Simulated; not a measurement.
# O_i in Ga₂O₃: formation energy and charge states

An O interstitial, placed in a void with 6 neighbours (O_i) in Ga₂O₃ (C2/m), in a supercell of 120 atoms. The energies are r²SCAN results of an electronic-structure code. Zero on the horizontal axis is the valence edge.

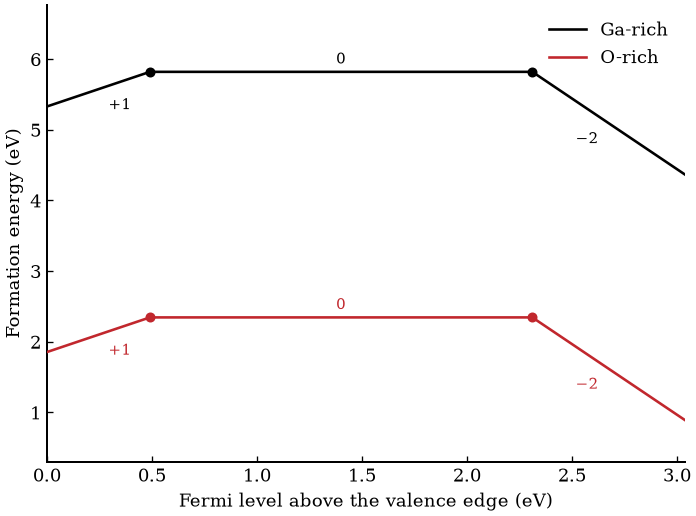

From the valence edge to the conduction edge the lowest charge state goes +1 → 0 → −2. The transition levels are ε(+1/0) = 0.49 eV and ε(0/−2) = 2.31 eV above the valence edge. −1 is never the lowest state: the defect goes from 0 straight to −2, which is called negative-U behaviour. Going from Ga-rich to O-rich conditions lowers all formation energies by 3.48 eV and leaves the transition levels where they are. Each limit is set by that element alone; where another compound of these elements is stable, the true range is narrower. Charge states from +1 to −2 were run. Only this site was run; in some charge states another one may be lower. Charged states carry corrections for the periodic images and the potential's zero, of up to 0.35 eV. The gap is 3.04 eV in r²SCAN, as a rule still less than the measured one.

Unless a measurement is named, the values are calculated.

Wall times in the study that this comes from, which may hold more runs than are used here, on shared hosts:

| run | level | formula | atoms | charge | k-mesh | cutoff | hardware | runs | wall time |
| --- | --- | --- | --- | --- | --- | --- | --- | --- | --- |
| cell relaxation | r2SCAN | Ga2O3 | 10 | 0 | 9×9×5 | 500 eV | 1 × NVIDIA GB200 (shared by up to 2 runs) with 32 threads of Arm Neoverse V2 | 1 | 5.4 s |
| relaxation of atoms | r2SCAN | Ga2O3 | 120 | 0 | 1×1×1 | 500 eV | 1 × NVIDIA GB200 (shared by up to 2 runs) with 32 threads of Arm Neoverse V2 | 2 | 3.1 to 4.5 s each |
| SCF | r2SCAN | Ga2O3 | 10 | 0 | 9×9×5 | 500 eV | 1 × NVIDIA GB200 (shared by up to 2 runs) with 32 threads of Arm Neoverse V2 | 1 | 1.7 s |
| SCF | r2SCAN | Ga2O3 | 120 | 0 | 1×1×1 | 500 eV | 1 × NVIDIA GB200 (shared by up to 2 runs) with 32 threads of Arm Neoverse V2 | 2 | 1.5 to 1.8 s each |
| relaxation of atoms | r2SCAN | Ga48O73 | 121 | -2 to 0 | 1×1×1 | 500 eV | 1 × NVIDIA GB200 (shared by up to 2 runs) with 32 threads of Arm Neoverse V2 | 2 | 11 to 19 s each |
| relaxation of atoms | r2SCAN, spin-polarised | Ga48O73 | 121 | -2 to +1 | 1×1×1 | 500 eV | 1 × NVIDIA GB200 (shared by up to 2 runs) with 32 threads of Arm Neoverse V2 | 4 | 18 to 24 s each |
| relaxation of atoms | r2SCAN | Ga2O3 | 20 | 0 | 1×3×2 | 500 eV | 1 × NVIDIA GB200 (shared by up to 2 runs) with 32 threads of Arm Neoverse V2 | 1 | 1.8 s |
| SCF, from a saved state | r2SCAN | Ga48O73 | 121 | -2 to 0 | 2×2×2 | 500 eV | 1 × NVIDIA GB200 (shared by up to 2 runs) with 32 threads of Arm Neoverse V2 | 2 | 4.2 to 6 s each |
| SCF and fields at the nuclei, from a saved state | r2SCAN, spin-polarised | Ga48O73 | 121 | -2 to +1 | 2×2×2 | 500 eV | 1 × NVIDIA GB200 (shared by up to 2 runs) with 32 threads of Arm Neoverse V2 | 4 | 16 s each |
| SCF and bands | r2SCAN | Ga2O3 | 20 | 0 | 2×6×4 | 500 eV | 1 × NVIDIA GB200 (shared by up to 2 runs) with 32 threads of Arm Neoverse V2 | 1 | 7.4 s |
| place-levels (post-processing) | r2SCAN | Ga48O73 | 121 | 0 | – | – | 32 threads of Arm Neoverse V2 | 1 | 0.46 s |

Each time is that of one step. Some steps read the files of earlier runs, which need not all be listed here.
